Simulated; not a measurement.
## Charge state 0 of V_Sr in SrAl2S4 (Cccm)

One charge state (0) of a vacancy in SrAl2S4 (Cccm), run in a cell of 56 host atoms with 1 Sr taken out.

Program: an electronic-structure code. Level of theory: plane-wave PAW DFT, PBEsol; relaxation and single points of a defect supercell. Results are calculated unless marked as measured.

### Step 1. The structure

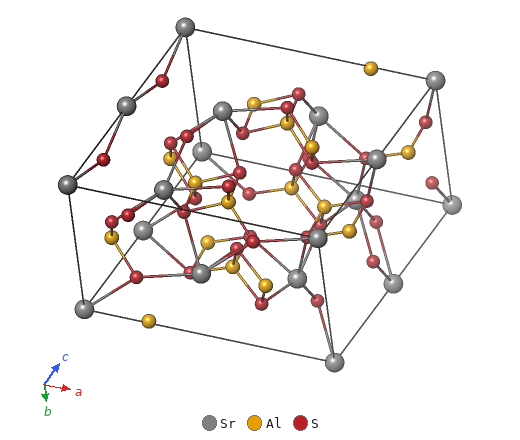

The cell as given, from a free direction (strontium grey, aluminium orange, sulfur red). Bonds to atoms that aren't drawn are left out. Some periodic images of atoms are drawn too.

The cell holds 55 atoms: 7 Sr, 16 Al and 32 S. Its edges and angles: a = 14.695 Å, b = 11.978 Å, c = 11.937 Å, α = 75.8°, β = 52.2°, γ = 52.0°. It derives from SrAl2S4 (space group Cccm). Nearest the centre at fractional (0.875, 0.375, 0.125): S30 at 3.07 Å, S26 at 3.07 Å, S34 at 3.07 Å, S37 at 3.07 Å, S46 at 3.11 Å, S42 at 3.11 Å, S43 at 3.11 Å, S44 at 3.11 Å.

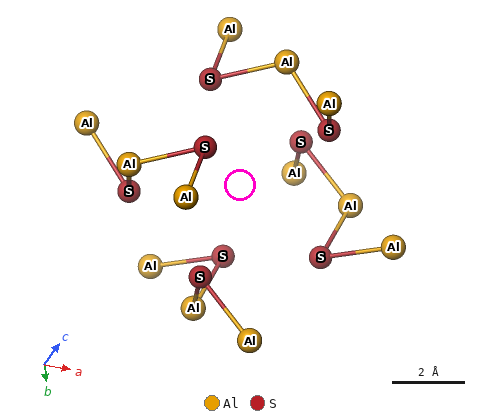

The atoms within 5 Å of the centre. A ring marks the centre wherever it is empty.

The host's dielectric constants go in as inputs: (5.15, 4.65, 4.64) for the electrons alone, (9.32, 8.46, 7.92) with the ions, from a response run on this crystal (DFPT, PBEsol) at that run's own cell.

The cell's shortest repeat is 11.8 Å.

### Step 2. Relaxing the atoms, PBEsol

Each atom starts 0.05 Å or so off its site in a random direction: a symmetric start keeps its symmetry, and would miss off-centre moves and Jahn–Teller distortions. Forces are taken at one point at (¼, ¼, ¼).

Input file q0.relax/input.yaml:

```yaml
crystal:
  lattice:
    - [0.0, 10.36681709, 10.41477452]
    - [5.91708563, 0.0, 10.41477452]
    - [5.91708563, 10.36681709, 0.0]
  atoms:
    - { symbol: Sr, position: [0.375, 0.875, 0.125] }
    - { symbol: Sr, position: [0.375, 0.875, 0.625] }
    - { symbol: Sr, position: [0.875, 0.375, 0.125] }
    - { symbol: Sr, position: [0.875, 0.375, 0.625] }
    - { symbol: Sr, position: [0.125, 0.625, 0.375] }
    - { symbol: Sr, position: [0.125, 0.625, 0.875] }
    - { symbol: Sr, position: [0.625, 0.125, 0.375] }
    - { symbol: Sr, position: [0.625, 0.125, 0.875] }
    - { symbol: Al, position: [0.11860939, 0.88139061, 0.11981368] }
    - { symbol: Al, position: [0.11860939, 0.88139061, 0.61981368] }
    - { symbol: Al, position: [0.61860939, 0.38139061, 0.11981368] }
    - { symbol: Al, position: [0.61860939, 0.38139061, 0.61981368] }
    - { symbol: Al, position: [0.38139061, 0.61860939, 0.38018632] }
    - { symbol: Al, position: [0.38139061, 0.61860939, 0.88018632] }
    - { symbol: Al, position: [0.88139061, 0.11860939, 0.38018632] }
    - { symbol: Al, position: [0.88139061, 0.11860939, 0.88018632] }
    - { symbol: Al, position: [0.36981368, 0.13018632, 0.36860939] }
    - { symbol: Al, position: [0.36981368, 0.13018632, 0.86860939] }
    - { symbol: Al, position: [0.86981368, 0.63018632, 0.36860939] }
    - { symbol: Al, position: [0.86981368, 0.63018632, 0.86860939] }
    - { symbol: Al, position: [0.13018632, 0.36981368, 0.13139061] }
    - { symbol: Al, position: [0.13018632, 0.36981368, 0.63139061] }
    - { symbol: Al, position: [0.63018632, 0.86981368, 0.13139061] }
    - { symbol: Al, position: [0.63018632, 0.86981368, 0.63139061] }
    - { symbol: S, position: [0.32363615, 0.67636385, 0.09106717] }
    - { symbol: S, position: [0.32363615, 0.67636385, 0.59106717] }
    - { symbol: S, position: [0.82363615, 0.17636385, 0.09106717] }
    - { symbol: S, position: [0.82363615, 0.17636385, 0.59106717] }
    - { symbol: S, position: [0.17636385, 0.82363615, 0.40893283] }
    - { symbol: S, position: [0.17636385, 0.82363615, 0.90893283] }
    - { symbol: S, position: [0.67636385, 0.32363615, 0.40893283] }
    - { symbol: S, position: [0.67636385, 0.32363615, 0.90893283] }
    - { symbol: S, position: [0.34106717, 0.15893283, 0.07363615] }
    - { symbol: S, position: [0.34106717, 0.15893283, 0.57363615] }
    - { symbol: S, position: [0.84106717, 0.65893283, 0.07363615] }
    - { symbol: S, position: [0.84106717, 0.65893283, 0.57363615] }
    - { symbol: S, position: [0.15893283, 0.34106717, 0.42636385] }
    - { symbol: S, position: [0.15893283, 0.34106717, 0.92636385] }
    - { symbol: S, position: [0.65893283, 0.84106717, 0.42636385] }
    - { symbol: S, position: [0.65893283, 0.84106717, 0.92636385] }
    - { symbol: S, position: [0.41743096, 0.91743096, 0.33256904] }
    - { symbol: S, position: [0.41743096, 0.91743096, 0.83256904] }
    - { symbol: S, position: [0.91743096, 0.41743096, 0.33256904] }
    - { symbol: S, position: [0.91743096, 0.41743096, 0.83256904] }
    - { symbol: S, position: [0.08256904, 0.08256904, 0.16743096] }
    - { symbol: S, position: [0.08256904, 0.08256904, 0.66743096] }
    - { symbol: S, position: [0.58256904, 0.58256904, 0.16743096] }
    - { symbol: S, position: [0.58256904, 0.58256904, 0.66743096] }
    - { symbol: S, position: [0.08256904, 0.58256904, 0.16743096] }
    - { symbol: S, position: [0.08256904, 0.58256904, 0.66743096] }
    - { symbol: S, position: [0.58256904, 0.08256904, 0.16743096] }
    - { symbol: S, position: [0.58256904, 0.08256904, 0.66743096] }
    - { symbol: S, position: [0.41743096, 0.41743096, 0.33256904] }
    - { symbol: S, position: [0.41743096, 0.41743096, 0.83256904] }
    - { symbol: S, position: [0.91743096, 0.91743096, 0.33256904] }
    - { symbol: S, position: [0.91743096, 0.91743096, 0.83256904] }
  supercell: [1, 1, 1]
  defects: [{ vacancy: 2 }]
basis:
  ecutwfc: 420
  xc_grid: 2
hamiltonian:
  xc: pbesol
kpoints:
  mp_grid: { grid: [1, 1, 1], shift: [0.25, 0.25, 0.25] }
scf:
  occupations: { method: fixed }
  max_iter: 100
output:
  forces: true
  charged_corrections: { epsilon: [5.15, 4.65, 4.64], static_epsilon: [9.32, 8.46, 7.92] }
relax:
  f_tol: 0.02
  max_steps: 80
  random_displacement: { amplitude: 0.05, seed: 7223 }
checkpoint:
  write: "../q0.relax.run"
  compress: false
  write_wavefunctions: true
  write_every: 100000
```

The run is started by

```bash
> dft run input.yaml --threads 4 --pin off --max-ram 7536MiB --backend cpu --events-out ev --progress --plain --runs-dir out
```

Numbers of over 12 decimals in the logs are rounded to 6 here.

Output:

```text
[... repeated set-up lines and file paths are left out, and long positions are rounded to six places ...]
Engine: dft, aarch64-unknown-linux-gnu
Pseudopotentials: kind: paw
Pseudopotential: Sr, paw, valence charge 10, recommended cutoff 420 eV (normal), Sr.paw
Pseudopotential: Al, paw, valence charge 3, recommended cutoff 420 eV (normal), Al.paw
Pseudopotential: S, paw, valence charge 6, recommended cutoff 420 eV (normal), S.paw
Functional definition: PBEsol
  exchange = pbesol_x
  correlation = pbesol_c
Crystal: 55 atoms, lattice volume = 1277.713 Å³
Basis set: ecut = 420 eV, 24919 PW (Γ), exchange–correlation on 200×162×160 points (8 copies of the dense FFT grid, shifted against one another)
Bands: 210, of which v1, the nominal top of the filled ones, is band 155 counted from 1 (154 counted from 0)
Symmetry: 1 space group operations
k-points: 1
Non-local potential: Sr, projectors of the file, l = 0: 3, l = 1: 2, l = 2: 2
Non-local potential: Al, projectors of the file, l = 0: 2, l = 1: 2, l = 2: 1
Non-local potential: S, projectors of the file, l = 0: 2, l = 1: 2, l = 2: 2
PAW form: soft (Blöchl's): semilocal exchange-correlation on the pseudo side does not see the compensation charge
PAW frozen core: Sr, regenerated for the run's functional, and the local potential with it (the file was generated under x = pbe(κ = 0.804, μ = 0.219515), c = pbe(β = 0.066725))
PAW frozen core: Al, regenerated for the run's functional, and the local potential with it (the file was generated under x = pbe(κ = 0.804, μ = 0.219515), c = pbe(β = 0.066725))
PAW frozen core: S, regenerated for the run's functional, and the local potential with it (the file was generated under x = pbe(κ = 0.804, μ = 0.219515), c = pbe(β = 0.066725))
PAW one-centre angular grid: Sr, 110 points (default); XC on 64 Gauss nodes
PAW one-centre angular grid: Al, 110 points (default); XC on 64 Gauss nodes
PAW one-centre angular grid: S, 110 points (default); XC on 64 Gauss nodes
Initial density: superposition of atomic densities (neutral atoms: chi_scale 0, normalization atom), corrected by the library's trained network
Initial wavefunctions: pseudopotential atomic-orbital guess
Functional: x = pbesol(κ = 0.804, μ = 0.123457), c = pbesol(β = 0.046)
SCF iter   1: F=—  HF=-61229.050899 eV  |F-HF|=—  |Δ(HF+E_count)|=         —  Δρ=7.51e-3  dr2=2.24e0  ethr=1.77e-3  ⟨swp⟩=8.0  Hψ=764  notcnv=0  defer=51
preconditioner: auto → Resta (q_TF=auto, 2.155 Å⁻¹)  ε∞=3.5  [insulator: Δε(μ)=0.055 eV  Ē_g=11.320 eV  n_scr=192 (ndim 8)  ℏωp=17.9 eV  f_vac=0.046  ε∞_Penn≈3.5]
SCF iter   2: F=—  HF=-61229.019347 eV  |F-HF|=—  |Δ(HF+E_count)|=   3.16e-2  Δρ=8.12e-3  dr2=2.54e0  ethr=7.22e-4  ⟨swp⟩=3.0  Hψ=287  notcnv=0  defer=53
SCF iter   3: F=—  HF=-61228.784567 eV  |F-HF|=—  |Δ(HF+E_count)|=   2.35e-1  Δρ=5.40e-3  dr2=1.10e0  ethr=7.22e-4  ⟨swp⟩=2.0  Hψ=174  notcnv=0  defer=52
SCF iter   4: F=—  HF=-61228.713215 eV  |F-HF|=—  |Δ(HF+E_count)|=   7.14e-2  Δρ=2.80e-3  dr2=3.09e-1  ethr=3.56e-4  ⟨swp⟩=2.0  Hψ=165  notcnv=0  defer=53
SCF iter   5: F=—  HF=-61228.688136 eV  |F-HF|=—  |Δ(HF+E_count)|=   2.51e-2  Δρ=1.39e-3  dr2=5.34e-2  ethr=9.97e-5  ⟨swp⟩=2.0  Hψ=165  notcnv=0  defer=53
SCF iter   6: F=—  HF=-61228.684582 eV  |F-HF|=—  |Δ(HF+E_count)|=   3.55e-3  Δρ=1.33e-3  dr2=6.91e-2  ethr=1.72e-5  ⟨swp⟩=3.0  Hψ=238  notcnv=0  defer=53
SCF iter   7: F=—  HF=-61228.681887 eV  |F-HF|=—  |Δ(HF+E_count)|=   2.69e-3  Δρ=1.14e-3  dr2=4.53e-2  ethr=1.72e-5  ⟨swp⟩=2.0  Hψ=165  notcnv=0  defer=53
SCF iter   8: F=—  HF=-61228.684740 eV  |F-HF|=—  |Δ(HF+E_count)|=   2.85e-3  Δρ=2.26e-3  dr2=1.85e-1  ethr=1.46e-5  ⟨swp⟩=1.0  Hψ=164  notcnv=0  defer=53  recentre
SCF iter   9: F=—  HF=-61228.685459 eV  |F-HF|=—  |Δ(HF+E_count)|=   7.20e-4  Δρ=3.01e-3  dr2=3.43e-1  ethr=1.46e-5  ⟨swp⟩=1.0  Hψ=164  notcnv=0  defer=53
SCF iter  10: F=—  HF=-61228.688329 eV  |F-HF|=—  |Δ(HF+E_count)|=   2.87e-3  Δρ=2.74e-3  dr2=2.83e-1  ethr=1.46e-5  ⟨swp⟩=1.0  Hψ=164  notcnv=0  defer=53
SCF iter  11: F=—  HF=-61228.688618 eV  |F-HF|=—  |Δ(HF+E_count)|=   2.90e-4  Δρ=2.36e-3  dr2=2.10e-1  ethr=1.46e-5  ⟨swp⟩=1.0  Hψ=164  notcnv=0  defer=53
SCF iter  12: F=—  HF=-61228.685209 eV  |F-HF|=—  |Δ(HF+E_count)|=   3.41e-3  Δρ=1.74e-3  dr2=1.15e-1  ethr=1.46e-5  ⟨swp⟩=1.0  Hψ=164  notcnv=0  defer=49
SCF iter  13: F=—  HF=-61228.681869 eV  |F-HF|=—  |Δ(HF+E_count)|=   3.34e-3  Δρ=3.23e-4  dr2=3.55e-3  ethr=1.46e-5  ⟨swp⟩=1.0  Hψ=164  notcnv=0  defer=48
SCF iter  14: F=—  HF=-61228.683400 eV  |F-HF|=—  |Δ(HF+E_count)|=   1.53e-3  Δρ=1.13e-3  dr2=4.78e-2  ethr=1.15e-6  ⟨swp⟩=2.0  Hψ=261  notcnv=0  defer=53
SCF iter  15: F=—  HF=-61228.682764 eV  |F-HF|=—  |Δ(HF+E_count)|=   6.36e-4  Δρ=3.44e-4  dr2=3.48e-3  ethr=1.15e-6  ⟨swp⟩=3.0  Hψ=266  notcnv=0  defer=53
SCF iter  16: F=—  HF=-61228.682663 eV  |F-HF|=—  |Δ(HF+E_count)|=   1.01e-4  Δρ=1.92e-4  dr2=1.30e-3  ethr=1.12e-6  ⟨swp⟩=1.0  Hψ=164  notcnv=0  defer=53
SCF iter  17: F=—  HF=-61228.682676 eV  |F-HF|=—  |Δ(HF+E_count)|=   1.25e-5  Δρ=1.04e-4  dr2=3.81e-4  ethr=4.19e-7  ⟨swp⟩=1.0  Hψ=164  notcnv=0  defer=53
SCF iter  18: F=—  HF=-61228.682719 eV  |F-HF|=—  |Δ(HF+E_count)|=   4.35e-5  Δρ=4.17e-4  dr2=6.50e-3  ethr=1.23e-7  ⟨swp⟩=1.0  Hψ=164  notcnv=0  defer=53  recentre
SCF iter  19: F=—  HF=-61228.682690 eV  |F-HF|=—  |Δ(HF+E_count)|=   2.94e-5  Δρ=1.97e-4  dr2=1.47e-3  ethr=1.23e-7  ⟨swp⟩=2.0  Hψ=165  notcnv=0  defer=53
SCF iter  20: F=—  HF=-61228.682696 eV  |F-HF|=—  |Δ(HF+E_count)|=   6.54e-6  Δρ=2.45e-4  dr2=2.25e-3  ethr=1.23e-7  ⟨swp⟩=1.0  Hψ=164  notcnv=0  defer=53
SCF iter  21: F=—  HF=-61228.682677 eV  |F-HF|=—  |Δ(HF+E_count)|=   1.89e-5  Δρ=2.72e-5  dr2=2.98e-5  ethr=1.23e-7  ⟨swp⟩=1.0  Hψ=164  notcnv=0  defer=53
SCF iter  22: F=—  HF=-61228.682677 eV  |F-HF|=—  |Δ(HF+E_count)|=   3.15e-8  Δρ=2.11e-5  dr2=1.64e-5  ethr=9.61e-9  ⟨swp⟩=1.0  Hψ=164  notcnv=0  defer=53
SCF iter  23: F=—  HF=-61228.682678 eV  |F-HF|=—  |Δ(HF+E_count)|=   8.08e-7  Δρ=6.32e-5  dr2=1.50e-4  ethr=3.23e-9  ⟨swp⟩=3.0  Hψ=434  notcnv=0  recentre
SCF iter  24: F=-61228.682676 eV  HF=-61228.682677 eV  |F-HF|=1.27e-6  |Δ(HF+E_count)|=   9.54e-7  Δρ=6.54e-6  dr2=1.54e-6  ethr=3.23e-9  ⟨swp⟩=2.0  Hψ=480  notcnv=0
SCF 1 converged in 24 iterations: F = -61228.682676 eV  dr2 = 1.54e-6
  greatest PAW one-centre occupation: 0.986 electrons in one spin orbital (limit 2), on the Sr atom at site 0 (counted from 0), in its partial waves of l = 0
relax step   1: F+E_penalty+E_count = -61228.68267588 eV  Δ(F+E_penalty+E_count) = +0.000e0 eV  max|allowed force component| = 1.735e0 eV/Å  Δτ_max = 0.0000 Å  (24 SCF iters, dr2 threshold 1.00e-5 eV, accepted)
[... the SCF cycles and remarks between the steps are left out from here to the last step ...]
relax step   2: F+E_penalty+E_count = -61229.22229100 eV  Δ(F+E_penalty+E_count) = -5.396e-1 eV  max|allowed force component| = 7.002e-1 eV/Å  Δτ_max = 0.1599 Å  (12 SCF iters, dr2 threshold 1.00e-4 eV, accepted)
relax step   3: F+E_penalty+E_count = -61229.44909149 eV  Δ(F+E_penalty+E_count) = -2.268e-1 eV  max|allowed force component| = 9.344e-2 eV/Å  Δτ_max = 0.1254 Å  (12 SCF iters, dr2 threshold 3.06e-5 eV, accepted)
relax step   4: F+E_penalty+E_count = -61229.43960226 eV  Δ(F+E_penalty+E_count) = +9.489e-3 eV  max|allowed force component| = 1.316e-1 eV/Å  Δτ_max = 0.0551 Å  (12 SCF iters, dr2 threshold 5.46e-7 eV, rejected (line search))
relax step   5: F+E_penalty+E_count = -61229.45762755 eV  Δ(F+E_penalty+E_count) = -8.536e-3 eV  max|allowed force component| = 2.967e-2 eV/Å  Δτ_max = 0.0212 Å  (13 SCF iters, accepted)
relax step   6: F+E_penalty+E_count = -61229.45424851 eV  Δ(F+E_penalty+E_count) = +3.379e-3 eV  max|allowed force component| = 5.515e-2 eV/Å  Δτ_max = 0.0321 Å  (12 SCF iters, rejected (line search))
SCF iter   1: F=—  HF=-61229.460577 eV  |F-HF|=—  |Δ(HF+E_count)|=         —  Δρ=8.27e-4  dr2=1.59e-2  ethr=7.76e-5  ⟨swp⟩=6.0  Hψ=599  notcnv=0  defer=53
SCF iter   2: F=—  HF=-61229.459131 eV  |F-HF|=—  |Δ(HF+E_count)|=   1.45e-3  Δρ=6.50e-4  dr2=1.45e-2  ethr=5.13e-6  ⟨swp⟩=3.0  Hψ=362  notcnv=0  defer=53
SCF iter   3: F=—  HF=-61229.458365 eV  |F-HF|=—  |Δ(HF+E_count)|=   7.67e-4  Δρ=4.88e-4  dr2=8.43e-3  ethr=4.67e-6  ⟨swp⟩=2.0  Hψ=162  notcnv=0  defer=53
SCF iter   4: F=—  HF=-61229.458719 eV  |F-HF|=—  |Δ(HF+E_count)|=   3.54e-4  Δρ=8.62e-4  dr2=2.66e-2  ethr=2.72e-6  ⟨swp⟩=1.0  Hψ=161  notcnv=0  defer=51  recentre
SCF iter   5: F=—  HF=-61229.457970 eV  |F-HF|=—  |Δ(HF+E_count)|=   7.49e-4  Δρ=3.75e-4  dr2=4.64e-3  ethr=2.72e-6  ⟨swp⟩=1.0  Hψ=161  notcnv=0  defer=49
SCF iter   6: F=—  HF=-61229.457793 eV  |F-HF|=—  |Δ(HF+E_count)|=   1.77e-4  Δρ=9.87e-5  dr2=2.24e-4  ethr=1.50e-6  ⟨swp⟩=1.0  Hψ=161  notcnv=0  defer=49
SCF iter   7: F=—  HF=-61229.457790 eV  |F-HF|=—  |Δ(HF+E_count)|=   3.31e-6  Δρ=3.15e-5  dr2=2.30e-5  ethr=7.23e-8  ⟨swp⟩=1.0  Hψ=161  notcnv=0  defer=49
SCF iter   8: F=—  HF=-61229.458801 eV  |F-HF|=—  |Δ(HF+E_count)|=   1.01e-3  Δρ=1.89e-5  dr2=1.03e-5  ethr=7.40e-9  ⟨swp⟩=3.0  Hψ=297  notcnv=0  defer=49
SCF iter   9: F=—  HF=-61229.458801 eV  |F-HF|=—  |Δ(HF+E_count)|=   3.71e-7  Δρ=8.64e-6  dr2=1.36e-6  ethr=3.32e-9  ⟨swp⟩=2.0  Hψ=162  notcnv=0  defer=49
SCF iter  10: F=—  HF=-61229.458802 eV  |F-HF|=—  |Δ(HF+E_count)|=   5.53e-7  Δρ=4.02e-6  dr2=3.22e-7  ethr=4.38e-10  ⟨swp⟩=3.0  Hψ=246  notcnv=0  defer=49
SCF iter  11: F=—  HF=-61229.458802 eV  |F-HF|=—  |Δ(HF+E_count)|=   2.25e-7  Δρ=2.29e-6  dr2=1.65e-7  ethr=3.23e-11  ⟨swp⟩=4.0  Hψ=666  notcnv=0
SCF iter  12: F=-61229.458802 eV  HF=-61229.458802 eV  |F-HF|=1.99e-8  |Δ(HF+E_count)|=   7.33e-8  Δρ=9.49e-7  dr2=2.69e-8  ethr=3.23e-11  ⟨swp⟩=4.0  Hψ=583  notcnv=0
SCF 7 converged in 12 iterations: F = -61229.458802 eV  dr2 = 2.69e-8
relax step   7: F+E_penalty+E_count = -61229.45880206 eV  Δ(F+E_penalty+E_count) = -1.175e-3 eV  max|allowed force component| = 1.544e-2 eV/Å  Δτ_max = 0.0116 Å  (12 SCF iters, accepted)
NSCF: frozen V_eff on 1 k-points
the band table was solved once a step of the walk had ended and its energy, with any forces and stress, was formed, with the checks that follow a solve (1190 applications of the Hamiltonian). They found nothing against the state; [...]
SCF converged after 12 iterations
Free energy (F): -61229.458802 eV
Harris-Foulkes:  -61229.458802 eV  (|F-HF|=1.99e-8)
Internal energy: -61229.458802 eV  (E = F + TS)
E sigma→0 (E₀):  -61229.458802 eV
Fermi energy:    4.023955 eV
--- Per-component energies (eV) ---
  E_band       = -979.802490
  E_kinetic    = 5530.169558
  E_local      = -10113.289004  (includes V_loc(G=0)·N_el)
  E_nonlocal   = 2500.641324
  E_hartree    = 3012.985593
  E_xc         = -4923.292393
  E_vxc        = -4412.725141  (∫ρ·V_xc dr)
  E_paw        = -44482.841645  (= ΣΔE_a)
  E_vpaw       = -510.570688  (= ΣTr[D̂ρ^β])
  E_aug_tail   = 0.000001  (compensation charges beyond the density's cutoff)
  E_ewald      = -12757.061270
  E_core_change = 3.229034  (= ΣΔE_core)
  E_smearing   = -0.000000  (= −TS)
  E_closure    = -0.000000  (closes the sum)
  Σ components = -61229.458802   (vs F -61229.458802, Δ=0.00e0)
--- Forces (eV/Å), atoms counted from 1 ---
  atom   1  Sr    -0.00353948     0.00126353    -0.00261982
  atom   2  Sr     0.00226210     0.00116011     0.00227080
  [... 7 atoms left out ...]
  atom  10  Al     0.00402010     0.00257503     0.00330492
  [... 9 atoms left out ...]
  atom  20  Al     0.00369843     0.00062776    -0.00119020
  [... 5 atoms left out ...]
  atom  26  S      0.00234258    -0.00109878     0.00086244
  [... 3 atoms left out ...]
  atom  30  S     -0.00191087     0.00687254    -0.00051526
  [... 3 atoms left out ...]
  atom  34  S     -0.00484417    -0.00185441     0.00105439
  [... 2 atoms left out ...]
  atom  37  S      0.00346942    -0.00322278     0.00001458
  [... 4 atoms left out ...]
  atom  42  S      0.00051184     0.00048520     0.00084618
  atom  43  S     -0.00432742     0.00052441    -0.00276241
  atom  44  S     -0.00330987     0.00341052     0.00461862
  [... 1 atom left out ...]
  atom  46  S      0.00218649    -0.00620381     0.00152555
  [... 9 atoms left out ...]
  max |Σ_I F_I| component: 4.13e-5 eV/Å
--- Band table (eV) ---
  k-point 0: bands = ["-29.5529", "-29.5375", "-29.5068", "-29.4277", [... 202 left out ...] "10.3124", "10.3820", "10.4285", "10.4634"]
--- Relaxed structure (7 steps of the walk, 5 accepted, 0 SCFs on fresh bases) ---
  F+E_penalty+E_count = -61229.45880206 eV   max|allowed force component| = 1.544e-2 eV/Å
  atoms:
    - { symbol: Sr, position: [0.376125, 0.875256, 0.123744] }
    - { symbol: Sr, position: [0.375030, 0.874565, 0.624529] }
    [... 7 atoms left out ...]
    - { symbol: Al, position: [0.625732, 0.382326, 0.118556] }
    [... 9 atoms left out ...]
    - { symbol: Al, position: [0.125267, 0.368741, 0.128250] }
    [... 5 atoms left out ...]
    - { symbol: S, position: [0.823882, 0.170772, 0.092163] }
    [... 3 atoms left out ...]
    - { symbol: S, position: [0.671520, 0.325805, 0.411174] }
    [... 3 atoms left out ...]
    - { symbol: S, position: [0.840873, 0.659517, 0.077820] }
    [... 2 atoms left out ...]
    - { symbol: S, position: [0.158921, 0.339967, 0.922231] }
    [... 4 atoms left out ...]
    - { symbol: S, position: [0.918608, 0.415080, 0.338320] }
    - { symbol: S, position: [0.916008, 0.414877, 0.830464] }
    - { symbol: S, position: [0.088346, 0.078445, 0.166069] }
    [... 1 atom left out ...]
    - { symbol: S, position: [0.580822, 0.587930, 0.166278] }
    [... 9 atoms left out ...]
```

The job ended after 1.7 min (4 threads of Arm Neoverse V1, shared host; peak memory 1.8 GiB; 6.5 min of CPU time).

(Part 1 of 2 ends here.)

[Logs are printed without paths, hosts, clocks, repeated set-up lines and the standing remarks that a program may print on its own settings, such as how far it seeks lower states.]

[Hosts, paths, dates, database ids (printed as entryN), source tags and the programs' standing remarks are cut or masked in the printed files.]

[A defect's name tells the site on which it was built; relaxed atoms can leave that site.]

[For some hosts the program warned that the k-mesh of the response run may be too coarse for force constants and the static dielectric constant; such warnings are not shown here.]
